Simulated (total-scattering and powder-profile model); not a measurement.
# From a cluster to a crystal: scattering by CaGa₂P₂

CaGa₂P₂ (space group P6₃/mmc, No. 194), a = 3.841 Å and c = 16.400 Å (computed by DFT). The scattering of X-rays by spheres cut from this crystal, 1, 1.2 and 2.4 nm across, was summed over all pairs of atoms (Debye's formula). The particles keep the crystal's positions; real surfaces would relax.

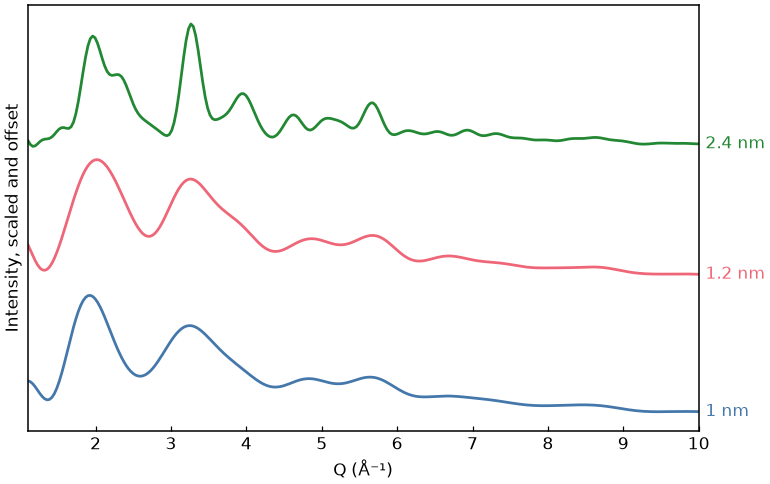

The strongest peak of the largest particle stands at 3.26 Å⁻¹. Its width at half height, counted from the valleys beside it, shrinks from 0.81 Å⁻¹ at 1 nm to 0.27 Å⁻¹ at 2.4 nm. A sphere of diameter D gives peaks about 7/D wide, 0.29 Å⁻¹ for 2.4 nm. The smallest particle has only 27 atoms, the largest 342. With so few, the lines of the crystal become broad humps. Cut out around one atom, the smallest sphere doesn't have the crystal's composition either: it holds 14 Ga, 3 Ca and 10 P atoms. Whether CaGa₂P₂ takes this structure at room conditions isn't tested here.
